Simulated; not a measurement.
# Zr_Mg (−1) in a 72-atom cell of MgF2 (P4_2/mnm)

How does the lattice of MgF2 (P4_2/mnm) respond to Zr_Mg at charge −1, and which states lie at the filling edge? The model is a cell of 72 host atoms with 1 Mg taken out and 1 Zr put in.

Calculated with an electronic-structure code; plane-wave PAW DFT, PBEsol; relaxation and single points of a defect supercell at fixed charge in a uniform background.

In doubt: warnings of the run leave room for a lower electronic state, so energies may not be the lowest and differences between runs may mislead.

## Step 1: Set-up

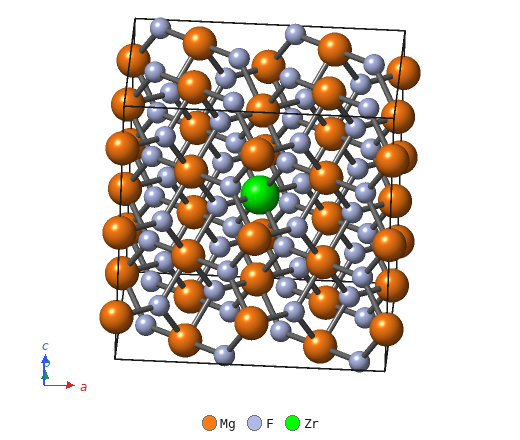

The cell as given, slightly off an axis (magnesium orange, fluorine light blue, zirconium green). Some periodic images of atoms are drawn too.

The cell holds 72 atoms: 23 Mg, 48 F and 1 Zr. Cell: a = 9.279 Å, b = 9.279 Å, c = 9.191 Å, α = 90.0°, β = 90.0°, γ = 90.0°. It derives from MgF2 (space group P4_2/mnm). Nearest the centre at fractional (0.500, 0.500, 0.667): Zr68 at 0.00 Å, F15 at 1.99 Å, F71 at 1.99 Å, F28 at 2.00 Å, F54 at 2.00 Å, F34 at 2.00 Å, F48 at 2.00 Å, Mg62 at 3.06 Å. The cell carries charge −1.

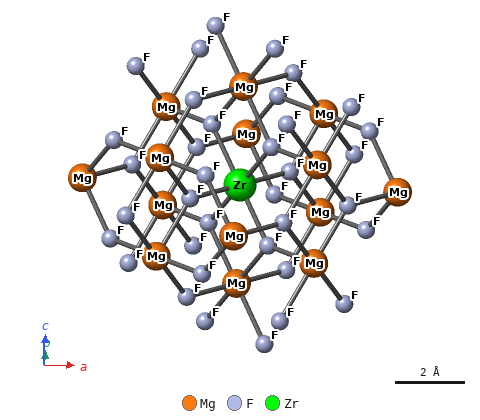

The atoms within 5 Å of the centre.

The host's dielectric constants go in as inputs: (2.03, 2.03, 2.06) for the electrons alone, (5.73, 5.73, 4.84) with the ions, from a response run on this crystal (DFPT, PBEsol) at that run's own cell.

The cell's shortest repeat is 9.2 Å.

The run is spin-polarised, with the moment locked to 1 μB.

## Step 2: Relaxing the atoms, PBEsol

Random displacements of about 0.05 Å break the site symmetry at the start, so that the relaxation can reach a distorted minimum if there is one. Forces are taken at one point at (¼, ¼, ¼). The cell holds 1 electron more than the neutral one, with a uniform background that keeps it neutral on the whole. The electron count is odd, so at least one spin is unpaired; this run locks the moment at 1 μB.

Contents of qm1_M1.relax/input.yaml:

```yaml
crystal:
  lattice:
    - [9.27873723, 0.0, 0.0]
    - [0.0, 9.27873723, 0.0]
    - [0.0, 0.0, 9.19092355]
  atoms:
    - { symbol: Mg, position: [0.25, 0.25, 0.16666667] }
    - { symbol: Mg, position: [0.0, 0.0, 0.0] }
    - { symbol: F, position: [0.34826869, 0.34826869, 0.0] }
    - { symbol: F, position: [0.40173131, 0.09826869, 0.16666667] }
    - { symbol: F, position: [0.15173131, 0.15173131, 0.0] }
    - { symbol: F, position: [0.09826869, 0.40173131, 0.16666667] }
    - { symbol: Mg, position: [0.25, 0.25, 0.5] }
    - { symbol: Mg, position: [0.0, 0.0, 0.33333333] }
    - { symbol: F, position: [0.34826869, 0.34826869, 0.33333333] }
    - { symbol: F, position: [0.40173131, 0.09826869, 0.5] }
    - { symbol: F, position: [0.15173131, 0.15173131, 0.33333333] }
    - { symbol: F, position: [0.09826869, 0.40173131, 0.5] }
    - { symbol: Mg, position: [0.25, 0.25, 0.83333333] }
    - { symbol: Mg, position: [0.0, 0.0, 0.66666667] }
    - { symbol: F, position: [0.34826869, 0.34826869, 0.66666667] }
    - { symbol: F, position: [0.40173131, 0.09826869, 0.83333333] }
    - { symbol: F, position: [0.15173131, 0.15173131, 0.66666667] }
    - { symbol: F, position: [0.09826869, 0.40173131, 0.83333333] }
    - { symbol: Mg, position: [0.25, 0.75, 0.16666667] }
    - { symbol: Mg, position: [0.0, 0.5, 0.0] }
    - { symbol: F, position: [0.34826869, 0.84826869, 0.0] }
    - { symbol: F, position: [0.40173131, 0.59826869, 0.16666667] }
    - { symbol: F, position: [0.15173131, 0.65173131, 0.0] }
    - { symbol: F, position: [0.09826869, 0.90173131, 0.16666667] }
    - { symbol: Mg, position: [0.25, 0.75, 0.5] }
    - { symbol: Mg, position: [0.0, 0.5, 0.33333333] }
    - { symbol: F, position: [0.34826869, 0.84826869, 0.33333333] }
    - { symbol: F, position: [0.40173131, 0.59826869, 0.5] }
    - { symbol: F, position: [0.15173131, 0.65173131, 0.33333333] }
    - { symbol: F, position: [0.09826869, 0.90173131, 0.5] }
    - { symbol: Mg, position: [0.25, 0.75, 0.83333333] }
    - { symbol: Mg, position: [0.0, 0.5, 0.66666667] }
    - { symbol: F, position: [0.34826869, 0.84826869, 0.66666667] }
    - { symbol: F, position: [0.40173131, 0.59826869, 0.83333333] }
    - { symbol: F, position: [0.15173131, 0.65173131, 0.66666667] }
    - { symbol: F, position: [0.09826869, 0.90173131, 0.83333333] }
    - { symbol: Mg, position: [0.75, 0.25, 0.16666667] }
    - { symbol: Mg, position: [0.5, 0.0, 0.0] }
    - { symbol: F, position: [0.84826869, 0.34826869, 0.0] }
    - { symbol: F, position: [0.90173131, 0.09826869, 0.16666667] }
    - { symbol: F, position: [0.65173131, 0.15173131, 0.0] }
    - { symbol: F, position: [0.59826869, 0.40173131, 0.16666667] }
    - { symbol: Mg, position: [0.75, 0.25, 0.5] }
    - { symbol: Mg, position: [0.5, 0.0, 0.33333333] }
    - { symbol: F, position: [0.84826869, 0.34826869, 0.33333333] }
    - { symbol: F, position: [0.90173131, 0.09826869, 0.5] }
    - { symbol: F, position: [0.65173131, 0.15173131, 0.33333333] }
    - { symbol: F, position: [0.59826869, 0.40173131, 0.5] }
    - { symbol: Mg, position: [0.75, 0.25, 0.83333333] }
    - { symbol: Mg, position: [0.5, 0.0, 0.66666667] }
    - { symbol: F, position: [0.84826869, 0.34826869, 0.66666667] }
    - { symbol: F, position: [0.90173131, 0.09826869, 0.83333333] }
    - { symbol: F, position: [0.65173131, 0.15173131, 0.66666667] }
    - { symbol: F, position: [0.59826869, 0.40173131, 0.83333333] }
    - { symbol: Mg, position: [0.75, 0.75, 0.16666667] }
    - { symbol: Mg, position: [0.5, 0.5, 0.0] }
    - { symbol: F, position: [0.84826869, 0.84826869, 0.0] }
    - { symbol: F, position: [0.90173131, 0.59826869, 0.16666667] }
    - { symbol: F, position: [0.65173131, 0.65173131, 0.0] }
    - { symbol: F, position: [0.59826869, 0.90173131, 0.16666667] }
    - { symbol: Mg, position: [0.75, 0.75, 0.5] }
    - { symbol: Mg, position: [0.5, 0.5, 0.33333333] }
    - { symbol: F, position: [0.84826869, 0.84826869, 0.33333333] }
    - { symbol: F, position: [0.90173131, 0.59826869, 0.5] }
    - { symbol: F, position: [0.65173131, 0.65173131, 0.33333333] }
    - { symbol: F, position: [0.59826869, 0.90173131, 0.5] }
    - { symbol: Mg, position: [0.75, 0.75, 0.83333333] }
    - { symbol: Zr, position: [0.5, 0.5, 0.66666667] }
    - { symbol: F, position: [0.84826869, 0.84826869, 0.66666667] }
    - { symbol: F, position: [0.90173131, 0.59826869, 0.83333333] }
    - { symbol: F, position: [0.65173131, 0.65173131, 0.66666667] }
    - { symbol: F, position: [0.59826869, 0.90173131, 0.83333333] }
  host:
    repeats: [2, 2, 3]
    atoms:
      - { symbol: Mg, position: [0.5, 0.5, 0.5] }
      - { symbol: Mg, position: [0.0, 0.0, 0.0] }
      - { symbol: F, position: [0.69653738, 0.69653738, 0.0] }
      - { symbol: F, position: [0.80346262, 0.19653738, 0.5] }
      - { symbol: F, position: [0.30346262, 0.30346262, 0.0] }
      - { symbol: F, position: [0.19653738, 0.80346262, 0.5] }
total_charge: -1
basis:
  ecutwfc: 420
  xc_grid: 2
hamiltonian:
  xc: pbesol
  pseudopotentials: { kind: paw, paw: { folder: soft_1 }, xc_functional: pbe }
kpoints:
  mp_grid: { grid: [1, 1, 1], shift: [0.25, 0.25, 0.25] }
magnetization:
  spin_polarized: true
  initial_magnetization: 1
  spin_locking: { lock_magnetization: hard }
scf:
  occupations: { method: fixed }
  max_iter: 80
output:
  forces: true
  charged_corrections:
    epsilon: [2.03, 2.03, 2.06]
    static_epsilon: [5.73, 5.73, 4.84]
    defect_position: [0.5, 0.5, 0.666667]
relax:
  f_tol: 0.02
  max_steps: 80
  random_displacement: { amplitude: 0.05, seed: 9524 }
checkpoint:
  write: "../qm1_M1.relax.run"
  compress: false
  write_wavefunctions: true
  write_every: 100000
```

On the command line:

```
$ dft run input.yaml --threads 4 --pin off --max-ram 15073MiB --backend cpu --events-out ev --progress --plain --runs-dir out
```

Numbers of over 12 decimals in the logs are rounded to 6 here.

Log:

```text
[... repeated set-up lines and file paths are left out, and long positions are rounded to six places ...]
Engine: dft, aarch64-unknown-linux-gnu
Pseudopotentials: kind: paw
Pseudopotential: Mg, paw, valence charge 10, recommended cutoff 420 eV (normal), soft_1/Mg.paw
Pseudopotential: F, paw, valence charge 7, recommended cutoff 420 eV (normal), soft_1/F.paw
Pseudopotential: Zr, paw, valence charge 12, recommended cutoff 420 eV (normal), soft_1/Zr.paw
Functional definition: PBEsol
  exchange = pbesol_x
  correlation = pbesol_c
Crystal: 72 atoms, lattice volume = 791.292 Å³
Basis set: ecut = 420 eV, 15483 PW (Γ), exchange–correlation on 128×128×128 points (8 copies of the dense FFT grid, shifted against one another)
Bands: 362, of which v1, the nominal top of the filled ones, is band 290 counted from 1 (289 counted from 0)
Symmetry: 1 space group operations
k-points: 1
Non-local potential: Mg, projectors of the file, l = 0: 3, l = 1: 2, l = 2: 1
Non-local potential: F, projectors of the file, l = 0: 2, l = 1: 2, l = 2: 1
Non-local potential: Zr, projectors of the file, l = 0: 3, l = 1: 2, l = 2: 2, l = 3: 1
PAW form: soft (Blöchl's): semilocal exchange-correlation on the pseudo side does not see the compensation charge
PAW frozen core: Mg, regenerated for the run's functional, and the local potential with it (the file was generated under x = pbe(κ = 0.804, μ = 0.219515), c = pbe(β = 0.066725))
PAW frozen core: F, regenerated for the run's functional, and the local potential with it (the file was generated under x = pbe(κ = 0.804, μ = 0.219515), c = pbe(β = 0.066725))
PAW frozen core: Zr, regenerated for the run's functional, and the local potential with it (the file was generated under x = pbe(κ = 0.804, μ = 0.219515), c = pbe(β = 0.066725))
PAW one-centre angular grid: Mg, 110 points (default); XC on 64 Gauss nodes
PAW one-centre angular grid: F, 110 points (default); XC on 64 Gauss nodes
PAW one-centre angular grid: Zr, 590 points (default); XC on 64 Gauss nodes
Initial density: superposition of atomic densities (chi_scale 0.1, normalization cell, long waves kept (reshape's long-wave potential 0.24 eV rms))
Starting moments: Σ|m| = 1 μB on 72 of 72 sites
Initial wavefunctions: pseudopotential atomic-orbital guess
Functional: x = pbesol(κ = 0.804, μ = 0.123457), c = pbesol(β = 0.046)
SCF iter   1: F=—  HF=-86665.035066 eV  |F-HF|=—  |Δ(HF+E_count)|=         —  Δρ=6.52e-2 (↑6.52e-2 ↓6.27e-2)  dr2=1.18e2  dr2_m=3.40e-1  M=1.000 μB ∫|m|=1.073 μB  β_m=0.30  ethr=3.10e-3  ⟨swp⟩=5.0  Hψ=2297  notcnv=0  defer=140
preconditioner: auto → Resta (q_TF=auto, 2.590 Å⁻¹)  ε∞=3.1  [insulator: Δε(μ)=0.109 eV  Ē_g=17.963 eV  n_scr=250 (ndim 8)  ℏωp=26.0 eV  f_vac=0.003  ε∞_Penn≈3.1]
spin=Collinear: Resta preconditioning applied to the charge; magnetization (m = ρ↑ − ρ↓) channel mixes plain (no charge-response kernel on spin).
SCF iter   2: F=—  HF=-86638.621193 eV  |F-HF|=—  |Δ(HF+E_count)|=    2.64e1  Δρ=3.52e-2 (↑3.52e-2 ↓3.38e-2)  dr2=3.66e1  dr2_m=1.77e-1  M=1.000 μB ∫|m|=1.178 μB  β_m=0.45  ethr=3.10e-3  ⟨swp⟩=4.0  Hψ=1328  notcnv=0  defer=134
SCF iter   3: F=—  HF=-86634.690354 eV  |F-HF|=—  |Δ(HF+E_count)|=    3.93e0  Δρ=1.89e-2 (↑1.89e-2 ↓1.40e-2)  dr2=2.03e1  dr2_m=1.90e-1  M=1.000 μB ∫|m|=1.050 μB  β_m=0.57  ethr=3.10e-3  ⟨swp⟩=3.0  Hψ=1325  notcnv=0  defer=140
SCF iter   4: F=—  HF=-86631.154599 eV  |F-HF|=—  |Δ(HF+E_count)|=    3.54e0  Δρ=1.26e-2 (↑1.26e-2 ↓7.32e-3)  dr2=5.81e0  dr2_m=1.64e-1  M=1.000 μB ∫|m|=1.546 μB  β_m=0.56  ethr=3.10e-3  ⟨swp⟩=2.5  Hψ=977  notcnv=0  defer=140
SCF iter   5: F=—  HF=-86630.684174 eV  |F-HF|=—  |Δ(HF+E_count)|=   4.70e-1  Δρ=5.76e-3 (↑5.76e-3 ↓3.79e-3)  dr2=4.61e-1  dr2_m=7.64e-2  M=1.000 μB ∫|m|=1.594 μB  β_m=0.67  ethr=1.00e-3  ⟨swp⟩=2.0  Hψ=834  notcnv=0  defer=141
SCF iter   6: F=—  HF=-86630.826809 eV  |F-HF|=—  |Δ(HF+E_count)|=   1.43e-1  Δρ=8.06e-3 (↑8.06e-3 ↓1.15e-3)  dr2=1.83e0  dr2_m=1.11e-1  M=1.000 μB ∫|m|=2.536 μB  β_m=0.67  ethr=7.96e-5  ⟨swp⟩=3.0  Hψ=1223  notcnv=0  defer=141
SCF iter   7: F=—  HF=-86630.788811 eV  |F-HF|=—  |Δ(HF+E_count)|=   3.80e-2  Δρ=9.55e-3 (↑9.55e-3 ↓8.92e-4)  dr2=8.09e-1  dr2_m=1.67e-1  M=1.000 μB ∫|m|=1.139 μB  β_m=0.71  ethr=7.96e-5  ⟨swp⟩=3.0  Hψ=1223  notcnv=0  defer=141
SCF iter   8: F=—  HF=-86630.756984 eV  |F-HF|=—  |Δ(HF+E_count)|=   3.18e-2  Δρ=3.50e-3 (↑3.50e-3 ↓6.77e-4)  dr2=6.93e-2  dr2_m=1.99e-2  M=1.000 μB ∫|m|=1.708 μB  β_m=0.85  ethr=7.96e-5  ⟨swp⟩=2.5  Hψ=1129  notcnv=0  defer=138
SCF iter   9: F=—  HF=-86630.797768 eV  |F-HF|=—  |Δ(HF+E_count)|=   4.08e-2  Δρ=7.24e-3 (↑7.24e-3 ↓1.17e-3)  dr2=6.85e-1  dr2_m=9.84e-2  M=1.000 μB ∫|m|=1.171 μB  β_m=0.70  ethr=1.20e-5  ⟨swp⟩=3.5  Hψ=1133  notcnv=0  defer=141  recentre
SCF iter  10: F=—  HF=-86630.776019 eV  |F-HF|=—  |Δ(HF+E_count)|=   2.17e-2  Δρ=5.99e-3 (↑5.99e-3 ↓4.24e-4)  dr2=5.15e-1  dr2_m=6.70e-2  M=1.000 μB ∫|m|=1.188 μB  β_m=0.63  ethr=1.20e-5  ⟨swp⟩=2.5  Hψ=1151  notcnv=0  defer=141
SCF iter  11: F=—  HF=-86630.756602 eV  |F-HF|=—  |Δ(HF+E_count)|=   1.94e-2  Δρ=6.50e-4 (↑6.50e-4 ↓1.53e-4)  dr2=2.86e-3  dr2_m=6.73e-4  M=1.000 μB ∫|m|=1.671 μB  β_m=0.64  ethr=1.20e-5  ⟨swp⟩=3.0  Hψ=1131  notcnv=0  defer=141
[...]
relax step   7: F+E_penalty+E_count = -86633.21897889 eV  Δ(F+E_penalty+E_count) = -1.211e-2 eV  max|allowed force component| = 1.177e-1 eV/Å  Δτ_max = 0.1000 Å  (13 SCF iters, accepted)
relax step   8: F+E_penalty+E_count = -86633.19441627 eV  Δ(F+E_penalty+E_count) = +2.456e-2 eV  max|allowed force component| = 2.863e-1 eV/Å  Δτ_max = 0.1500 Å  (12 SCF iters, rejected (line search))
relax step   9: F+E_penalty+E_count = -86633.22222207 eV  Δ(F+E_penalty+E_count) = -3.243e-3 eV  max|allowed force component| = 4.327e-2 eV/Å  Δτ_max = 0.0750 Å  (21 SCF iters, accepted)
relax step  10: F+E_penalty+E_count = -86633.22803363 eV  Δ(F+E_penalty+E_count) = -5.812e-3 eV  max|allowed force component| = 3.133e-2 eV/Å  Δτ_max = 0.0750 Å  (13 SCF iters, accepted)
relax step  11: F+E_penalty+E_count = -86633.22461682 eV  Δ(F+E_penalty+E_count) = +3.417e-3 eV  max|allowed force component| = 1.420e-1 eV/Å  Δτ_max = 0.0325 Å  (11 SCF iters, rejected (line search))
[...]
relax step  12: F+E_penalty+E_count = -86633.22877417 eV  Δ(F+E_penalty+E_count) = -7.405e-4 eV  max|allowed force component| = 1.026e-2 eV/Å  Δτ_max = 0.0158 Å  (11 SCF iters, accepted)
NSCF: frozen V_eff on 1 k-points
the band table was solved once a step of the walk had ended and its energy, with any forces and stress, was formed, with the checks that follow a solve (2934 applications of the Hamiltonian). They found nothing against the state; [...]
SCF converged after 11 iterations
Stability checked in part: among states of this total moment the steps that led to this state did not find it unstable. No probe was made; neither looks for a lower state of another moment (fixed_total_moment; see scf.lower_state_search)
Magnetization: 1.0000 μB (290.0000 up, 289.0000 down)
Absolute magnetization: 2.1441 μB (∫|ρ↑−ρ↓|, with the PAW one-centre terms)
Spin contamination: 0.4273 ħ² per cell (⟨S²⟩ above its minimum at these occupations)
Per-site moments (μB) at R_I (Å): [(-0.00175043, 0.806374), (-0.00191016, 0.813306), (-0.00127062, 0.806374), [... 69 left out ...]
Free energy (F): -86633.228774 eV
Harris-Foulkes:  -86633.228774 eV  (|F-HF|=2.59e-9)
Internal energy: -86633.228774 eV  (E = F + TS)
E sigma→0 (E₀):  -86633.228774 eV
Fermi energy:    9.765468 (↑ 9.243351, ↓ 9.765468) eV
--- Per-component energies (eV) ---
  E_band       = -9581.420214
  E_kinetic    = 11517.658386
  E_local      = -65277.602340  (includes V_loc(G=0)·N_el)
  E_nonlocal   = 8773.829324
  E_hartree    = 22847.378379
  E_xc         = -4445.769542
  E_vxc        = -5726.804905  (∫ρ·V_xc dr)
  E_paw        = -19094.880395  (= ΣΔE_a)
  E_vpaw       = -4563.290102  (= ΣTr[D̂ρ^β])
  E_aug_tail   = 0.029568  (compensation charges beyond the density's cutoff)
  E_ewald      = -40957.428957
  E_core_change = 3.556802  (= ΣΔE_core)
  E_smearing   = -0.000000  (= −TS)
  E_closure    = 0.000000  (closes the sum)
  E_deformation_potential = -13.176534  (in the stress; not in F)
  Σ components = -86633.228774   (vs F -86633.228774, Δ=0.00e0)
--- Forces (eV/Å), atoms counted from 1 ---
  atom   1  Mg     0.00126547     0.00065155    -0.00168826
  atom   2  Mg     0.00163282     0.00157427    -0.00196124
  [... 12 atoms left out ...]
  atom  15  F      0.00185808     0.00395653    -0.00257470
  [... 12 atoms left out ...]
  atom  28  F      0.00068059    -0.00117794    -0.00368909
  [... 5 atoms left out ...]
  atom  34  F      0.00327135    -0.00239160    -0.00160826
  atom  35  F     -0.00050497    -0.00365504    -0.00331203
  [... 12 atoms left out ...]
  atom  48  F     -0.00320944     0.00158643     0.00196533
  [... 5 atoms left out ...]
  atom  54  F      0.00176771     0.00064317     0.00252032
  [... 1 atom left out ...]
  atom  56  Mg    -0.00168036    -0.00039443    -0.01025558
  [... 5 atoms left out ...]
  atom  62  Mg     0.00246188    -0.00127020     0.00896442
  [... 5 atoms left out ...]
  atom  68  Zr    -0.00033760    -0.00162491     0.00216931
  [... 2 atoms left out ...]
  atom  71  F     -0.00388277    -0.00454796     0.00107088
  [... 1 atom left out ...]
  max |Σ_I F_I| component: 2.02e-6 eV/Å
--- Charged-cell corrections in eV (Makov–Payne, q = -1.000 e, ε = [5.730, 5.730, 4.840]) ---
  F (periodic)     = -86633.228774  (uncorrected; the corrections below are reported, never added to it)
  E_corr1          = +0.406973  (monopole, q²α_M/2ε̄L, of the cell on which ε is isotropic)
  F Makov-Payne    = -86632.821801  (F + E_corr1; no measured alignment; for a localised charge, not one spread in a band: unchecked)
  no potential alignment in this run, which stands beside a crystal: run the host's input off dft write-host-input, and read the two finished runs by dft place-levels (neither reads a slab, a wire or a sheet, whose cell leaves a vacuum)
--- Band table (eV) ---
  k-point 0 ↑: bands = ["-68.0704", "-68.0696", "-68.0058", "-67.9897", [... 354 left out ...] "17.9939", "18.0197", "18.0340", "18.0873"]
  k-point 0 ↓: bands = ["-68.0730", "-68.0722", "-68.0085", "-67.9923", [... 354 left out ...] "17.9684", "17.9921", "18.0301", "18.0797"]
--- Relaxed structure (12 steps of the walk, 9 accepted, 0 SCFs on fresh bases) ---
  F+E_penalty+E_count = -86633.22877417 eV   max|allowed force component| = 1.026e-2 eV/Å
  atoms:
    - { symbol: Mg, position: [0.248469, 0.249990, 0.170982] }
    - { symbol: Mg, position: [-0.003571, -0.001292, 0.000360] }
    [... 12 atoms left out ...]
    - { symbol: F, position: [0.348336, 0.328008, 0.681090] }
    [... 12 atoms left out ...]
    - { symbol: F, position: [0.421585, 0.627586, 0.474778] }
    [... 5 atoms left out ...]
    - { symbol: F, position: [0.389091, 0.593710, 0.853943] }
    - { symbol: F, position: [0.147629, 0.655744, 0.665795] }
    [... 12 atoms left out ...]
    - { symbol: F, position: [0.610542, 0.406365, 0.478766] }
    [... 5 atoms left out ...]
    - { symbol: F, position: [0.577554, 0.372003, 0.858249] }
    [... 1 atom left out ...]
    - { symbol: Mg, position: [0.497706, 0.496343, 0.007396] }
    [... 5 atoms left out ...]
    - { symbol: Mg, position: [0.501820, 0.503739, 0.325427] }
    [... 5 atoms left out ...]
    - { symbol: Zr, position: [0.500002, 0.499959, 0.666483] }
    [... 2 atoms left out ...]
    - { symbol: F, position: [0.651084, 0.672326, 0.651578] }
    [... 1 atom left out ...]
```

Run time: 11 min. Hardware: 4 threads of Arm Neoverse V1, shared host; peak memory 3.2 GiB; 42 min of CPU time.

(Part 1 of 2 ends here.)

[Logs are printed without paths, hosts, clocks, repeated set-up lines and the standing remarks that a program may print on its own settings, such as how far it seeks lower states.]

[Hosts, paths, dates, database ids (printed as entryN), source tags and the programs' standing remarks are cut or masked in the printed files.]

[A defect's name tells the site on which it was built; relaxed atoms can leave that site.]

[For some hosts the program warned that the k-mesh of the response run may be too coarse for force constants and the static dielectric constant; such warnings are not shown here.]
